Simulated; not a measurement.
## SrGaSnH: single-point calculation

- system: SrGaSnH (P3m1, 4 atoms in the cell)
- method: DFT, PBEsol, all-electron LAPW, scalar-relativistic; levels at fixed fractional wave vectors of a strained or displaced cell, no spin polarisation

The structure derives from an entry of the Crystallography Open Database. It belongs to a series of runs on one base structure; here: under -2 GPa. Figures and captions count atoms from 1; the log counts them from 0 in places.

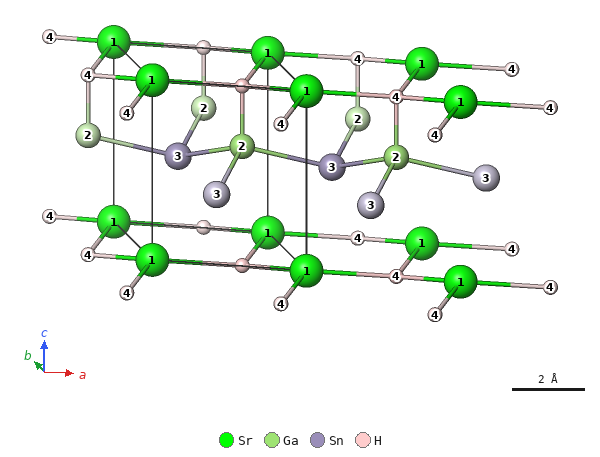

Figure 1. The structure (ball-and-stick view of the cell of the calculation, repeated 2 × 1 × 1, seen slightly off an axis; neighbours outside the cell are drawn fainter; atoms are numbered from 1 in the order of the input). An atom can appear more than once, as a periodic image.

### Input
```yaml
crystal:
  lattice:
    - [4.47372223582, 0.0, 0.0]
    - [-2.23686111791, 3.8743571057, 0.0]
    - [0.0, 0.0, 5.17083595138]
  atoms:
    - { symbol: Sr, position: [0.0, 0.0, -0.001349832439] }
    - { symbol: Ga, position: [0.666666666667, 0.333333333333, 0.600053204006] }
    - { symbol: Sn, position: [0.333333333333, 0.666666666667, 0.453945971899] }
    - { symbol: H, position: [0.666666666667, 0.333333333333, 0.936650656535] }
kpoints:
  mp_grid: { grid: [6, 6, 4] }
scf:
  occupations: { method: fixed }
  convergence: { dr2_threshold: 1.0e-10 }
hamiltonian:
  xc: pbesol
  pseudopotentials: { kind: all_electron, lapw: { basis_error: 0.0005 } }
output:
  forces: true
  stress: true
  eigenstates:
    kpoints:
      - [0.0, 0.0, 0.0]
      - [-0.432915984, 0.432915984, 0.168553868]
      - [0.0, -0.432915984, 0.168553868]
      - [-0.432915984, 0.0, -0.168553868]
      - [-0.666666667, 0.333333333, 0.0]
      - [0.0, 0.0, 0.5]
      - [-0.5, 0.0, 0.0]
      - [-0.5, 0.5, 0.0]
      - [0.0, -0.5, 0.0]
      - [-0.5, 0.0, -0.5]
      - [-0.5, 0.5, 0.5]
      - [0.0, -0.5, 0.5]
  eigenvalues: true
```

Run on 1 thread of Intel Xeon (Granite Rapids), 64 GiB of memory available, shared host.

Launch command:
```bash
dft run input.yaml --threads 1 --pin off --max-ram 3072MiB --backend cpu --events-out ev --progress --plain --runs-dir out
```

### Log
```
LAPW: plane waves up to 10.196 Å⁻¹, error target 5.0e-4 eV per atom; small_component_spin mean_spin; H in spheres of 0.582 Å, 1 of its electrons in bands, Dirac shells []; Ga in spheres of 1.159 Å, 21 of its electrons in bands, Dirac shells []; Sr in spheres of 1.203 Å, 28 of its electrons in bands, Dirac shells []; Sn in spheres of 1.203 Å, 32 of its electrons in bands, Dirac shells [] (how accurate: hamiltonian.pseudopotentials.lapw.basis_error, Limitations)
Engine: dft, x86_64-unknown-linux-gnu
Pseudopotentials: kind: all_electron
Pseudopotential: Sr, LAPW, valence charge 28, lapw/all_electron/scalar/gaussian/Sr, Koelling and Harmon's equation, gaussian nucleus
Pseudopotential: Ga, LAPW, valence charge 21, lapw/all_electron/scalar/gaussian/Ga, Koelling and Harmon's equation, gaussian nucleus
Pseudopotential: Sn, LAPW, valence charge 32, lapw/all_electron/scalar/gaussian/Sn, Koelling and Harmon's equation, gaussian nucleus
Pseudopotential: H, LAPW, valence charge 1, lapw/all_electron/scalar/gaussian/H, Koelling and Harmon's equation, gaussian nucleus
Functional definition: PBEsol
  exchange = pbesol_x
  correlation = pbesol_c
davidson cushion auto → on  (no smearing: the cushion is to keep the highest requested band from converging to the state above it; pin scf.eigensolver.cushion to override)
Crystal: 4 atoms, lattice volume = 89.625 Å³
Basis set: ecut = 396.05585889702644 eV, 1607 PW (Γ), exchange–correlation at level 2
Bands: 50, of which v1, the nominal top of the filled ones, is band 41 counted from 1 (40 counted from 0)
Symmetry: 6 space group operations
Space group: P3m1 (ITA 156), of the structure as read, at distance tolerance 4.5e-5 Å
k-points: 24 of 144 (time reversal used)
Non-local potential: Sr, projectors of the file, none
Non-local potential: Ga, projectors of the file, none
Non-local potential: Sn, projectors of the file, none
Non-local potential: H, projectors of the file, none
Initial density: superposition of atomic densities (chi_scale 0.1, normalization cell, long waves kept (reshape's long-wave potential 0.00 eV rms))
Initial wavefunctions: plane waves of lowest kinetic energy (no species holds an atomic orbital)
Functional: x = pbesol(κ = 0.804, μ = 0.12345679012345678), c = pbesol(β = 0.046)
iter 1 solved again at ethr=1.18e-3 eV; its pass at ethr=1.00e-1 eV (dr2=9.65e-1 eV) is discarded
SCF iter   1: F=—  HF=-307360.169765 eV  |F-HF|=—  |Δ(HF+E_count)|=         —  Δρ=2.99e-2  dr2=9.67e-1  ethr=1.18e-3  ⟨swp⟩=2.0  Hψ=7264  notcnv=0
preconditioner: auto → Resta (q_TF=auto, 2.688 Å⁻¹)  ε∞=2.7  [insulator: Δε(μ)=0.462 eV  Ē_g=18.013 eV  n_scr=22 (ndim 8)  ℏωp=23.5 eV  f_vac=0.003  ε∞_Penn≈2.7]
SCF iter   2: F=—  HF=-307359.854767 eV  |F-HF|=—  |Δ(HF+E_count)|=   3.15e-1  Δρ=1.46e-2  dr2=2.63e-1  ethr=1.18e-3  ⟨swp⟩=3.0  Hψ=3608  notcnv=0
iter 3 solved again at ethr=2.87e-5 eV; its pass at ethr=3.21e-4 eV (dr2=2.36e-2 eV) is discarded
SCF iter   3: F=—  HF=-307359.804286 eV  |F-HF|=—  |Δ(HF+E_count)|=   5.05e-2  Δρ=4.67e-3  dr2=2.36e-2  ethr=2.87e-5  ⟨swp⟩=2.0  Hψ=6278  notcnv=0
SCF iter   4: F=—  HF=-307359.775305 eV  |F-HF|=—  |Δ(HF+E_count)|=   2.90e-2  Δρ=2.12e-3  dr2=5.24e-3  ethr=2.87e-5  ⟨swp⟩=3.0  Hψ=3694  notcnv=0
SCF iter   5: F=—  HF=-307359.775936 eV  |F-HF|=—  |Δ(HF+E_count)|=         —  Δρ=6.26e-4  dr2=4.50e-4  ethr=6.39e-6  ⟨swp⟩=3.0  Hψ=3664  notcnv=0
the basis was enlarged: its passes take 311.9 KiB over the memory plan, 1 of 1 planned eigensolver slots
SCF iter   6: F=—  HF=-307359.775884 eV  |F-HF|=—  |Δ(HF+E_count)|=   5.17e-5  Δρ=2.39e-4  dr2=5.91e-5  ethr=5.49e-7  ⟨swp⟩=3.0  Hψ=3826  notcnv=0
SCF iter   7: F=—  HF=-307359.775912 eV  |F-HF|=—  |Δ(HF+E_count)|=   2.72e-5  Δρ=5.04e-5  dr2=2.28e-6  ethr=7.21e-8  ⟨swp⟩=3.0  Hψ=3832  notcnv=0
SCF iter   8: F=—  HF=-307359.775912 eV  |F-HF|=—  |Δ(HF+E_count)|=   6.26e-8  Δρ=1.74e-5  dr2=3.28e-7  ethr=2.77e-9  ⟨swp⟩=3.0  Hψ=3793  notcnv=0
SCF iter   9: F=—  HF=-307359.775912 eV  |F-HF|=—  |Δ(HF+E_count)|=   6.48e-8  Δρ=4.45e-6  dr2=2.34e-8  ethr=3.99e-10  ⟨swp⟩=3.0  Hψ=3840  notcnv=0
SCF iter  10: F=—  HF=-307359.775912 eV  |F-HF|=—  |Δ(HF+E_count)|=   2.44e-9  Δρ=1.29e-6  dr2=2.13e-9  ethr=2.86e-11  ⟨swp⟩=3.0  Hψ=3840  notcnv=0
SCF iter  11: F=—  HF=-307359.775912 eV  |F-HF|=—  |Δ(HF+E_count)|=   1.63e-9  Δρ=4.19e-7  dr2=2.33e-10  ethr=1.50e-11 (applied; sched 2.59e-12)  ⟨swp⟩=2.3  Hψ=3513  notcnv=0
SCF iter  12: F=—  HF=-307359.775912 eV  |F-HF|=—  |Δ(HF+E_count)|=  1.16e-10  Δρ=1.45e-7  dr2=3.21e-11  ethr=1.48e-11 (applied; sched 1.00e-12)  ⟨swp⟩=2.0  Hψ=3504  notcnv=0
SCF iter  13: F=-307359.775912 eV  HF=-307359.775912 eV  |F-HF|=1.75e-10  |Δ(HF+E_count)|=  6.40e-10  Δρ=4.24e-8  dr2=2.39e-12  ethr=1.48e-11 (applied; sched 1.00e-12)  ⟨swp⟩=2.0  Hψ=3504  notcnv=0
SCF 1 converged in 13 iterations: F = -307359.775912 eV  dr2 = 2.39e-12
```

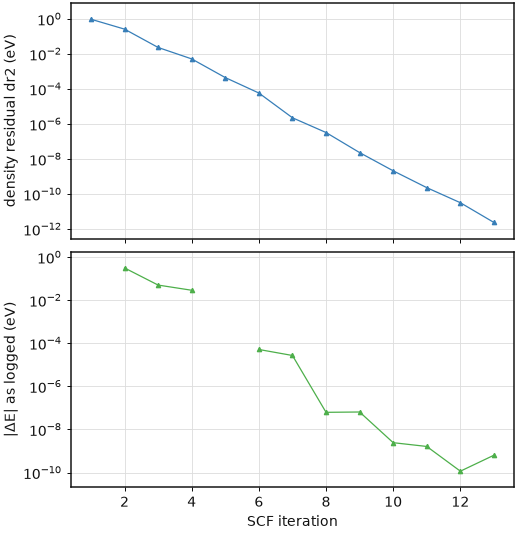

Figure 2. Convergence of the self-consistent field: density residual dr2 and size of the energy change against the SCF iteration. The residual falls at every step.

```
NSCF: frozen V_eff on 12 k-points
SCF converged after 13 iterations
Free energy (F): -307359.775912 eV
Harris-Foulkes:  -307359.775912 eV  (|F-HF|=1.75e-10)
Internal energy: -307359.775912 eV  (E = F + TS)
E sigma→0 (E₀):  -307359.775912 eV
Fermi energy:    10.234594 eV
--- Per-component energies (eV) ---
  E_band       = -9426.602300
  E_kinetic    = 319623.382082
  E_xc         = -9261.772325
  E_electrostatic = -617721.385669  (all electrons and nuclei)
  E_smearing   = -0.000000  (= −TS)
  E_closure    = 0.000000  (closes the sum)
  E_atoms      = -307345.047052  (free atoms, spherical and without spin; not in F)
  Σ components = -307359.775912   (vs F -307359.775912, Δ=0.00e0)
  Basis errors (estimates in eV, not in F): energy 2.2e-4 per atom: plane waves 2.0e-4 (1.3e-4 summed), levels above the bands 0.0e0, relativity 2.0e-8, radial functions 1.9e-5, core shells 7.2e-8; eigenvalues (radial functions only) 6.8e-6; not estimated: angular momenta, meshes, grids; target (lapw.basis_error) 5.0e-4; muffin-tin radii H 0.582 Å, Ga 1.159 Å, Sr 1.203 Å, Sn 1.203 Å
--- Forces (eV/Å), atoms counted from 1 ---
  atom   1  Sr     0.00000000    -0.00000000     0.00024092
  atom   2  Ga     0.00000000     0.00000000     0.00087138
  atom   3  Sn     0.00000000    -0.00000000    -0.00037699
  atom   4  H     -0.00000000     0.00000000    -0.00073505
  max |Σ_I F_I| component: 2.59e-7 eV/Å
--- Stress (GPa, compression-positive) ---
       -1.988609      -0.000000       0.000000
       -0.000000      -1.988609      -0.000000
        0.000000      -0.000000      -1.993686
  P = ⅓ Tr σ = -1.9903 GPa (-19.903 kbar)
--- Band table (eV; the first three rows and the last of 24) ---
  k-point 0: bands = ["-457.8561", "-457.8561", "-457.8495", "-457.8495", "-457.8468", "-317.7547", "-240.3617", "-240.3518", "-240.3518", "-133.2553", "-118.5374", "-112.5584", "-112.5548", "-112.5548", "-112.5479", "-112.5479", "-84.1642", "-84.1497", "-84.1497", "-74.3800", "-74.3800", "-74.3395", "-25.4987", "-10.7458", "-10.7458", "-10.6751", "-10.6751", "-10.6657", "-7.5975", "-7.4731", "-7.4731", "-4.7824", "-4.7222", "-4.7222", "-4.6923", "-4.6923", "0.4151", "5.3984", "8.3242", "9.6373", "9.6373", "10.8926", "13.1554", "13.1554", "13.5366", "13.9736", "13.9736", "14.3685", "14.3685", "14.9485"]
  k-point 1: bands = ["-457.8561", "-457.8561", "-457.8495", "-457.8495", "-457.8468", "-317.7547", "-240.3617", "-240.3518", "-240.3518", "-133.2553", "-118.5374", "-112.5584", "-112.5548", "-112.5548", "-112.5479", "-112.5479", "-84.1642", "-84.1497", "-84.1497", "-74.3800", "-74.3800", "-74.3395", "-25.4985", "-10.7457", "-10.7457", "-10.6757", "-10.6757", "-10.6649", "-7.6147", "-7.4719", "-7.4719", "-4.7804", "-4.7228", "-4.7228", "-4.6923", "-4.6923", "0.6470", "4.6007", "9.0558", "9.8769", "9.8769", "11.0808", "12.2380", "12.2380", "13.3320", "13.3698", "13.3698", "14.7665", "15.7446", "15.7446"]
  k-point 2: bands = ["-457.8561", "-457.8561", "-457.8495", "-457.8495", "-457.8468", "-317.7547", "-240.3617", "-240.3518", "-240.3518", "-133.2553", "-118.5374", "-112.5584", "-112.5548", "-112.5548", "-112.5479", "-112.5479", "-84.1642", "-84.1497", "-84.1497", "-74.3800", "-74.3800", "-74.3395", "-25.4983", "-10.7455", "-10.7455", "-10.6762", "-10.6762", "-10.6642", "-7.6318", "-7.4707", "-7.4707", "-4.7783", "-4.7233", "-4.7233", "-4.6922", "-4.6922", "0.9384", "3.9116", "9.9591", "10.2346", "10.2346", "10.6359", "11.6348", "11.6348", "12.7864", "12.7864", "13.3022", "16.0794", "16.7525", "17.7656"]
  k-point 23: bands = ["-457.8561", "-457.8561", "-457.8495", "-457.8495", "-457.8468", "-317.7547", "-240.3617", "-240.3518", "-240.3518", "-133.2553", "-118.5374", "-112.5584", "-112.5548", "-112.5548", "-112.5479", "-112.5479", "-84.1642", "-84.1497", "-84.1497", "-74.3800", "-74.3800", "-74.3395", "-25.4917", "-10.7432", "-10.7430", "-10.6796", "-10.6760", "-10.6572", "-7.5913", "-7.5708", "-7.5540", "-4.7601", "-4.7355", "-4.7155", "-4.6936", "-4.6855", "3.0910", "3.1149", "6.0745", "7.2618", "8.6636", "11.7501", "13.7877", "13.8062", "14.4540", "14.7476", "15.0223", "16.1907", "16.6537", "16.6923"]
```

### Key numbers

| quantity | value |
| --- | --- |
| outcome | converged |
| space group (tolerance 0.01 Å) | P3m1 (156) |
| electrons in bands (core shells apart) | 82 |
| free energy | −307359.7759 eV |
| Fermi energy | 10.235 eV |
| gap on the k-point mesh | 0.40 eV |
| pressure | −1.99 GPa |
| largest force (length of the vector) | 0.001 eV/Å |
| wall time | 53 s |
| peak memory | 0.56 GiB |
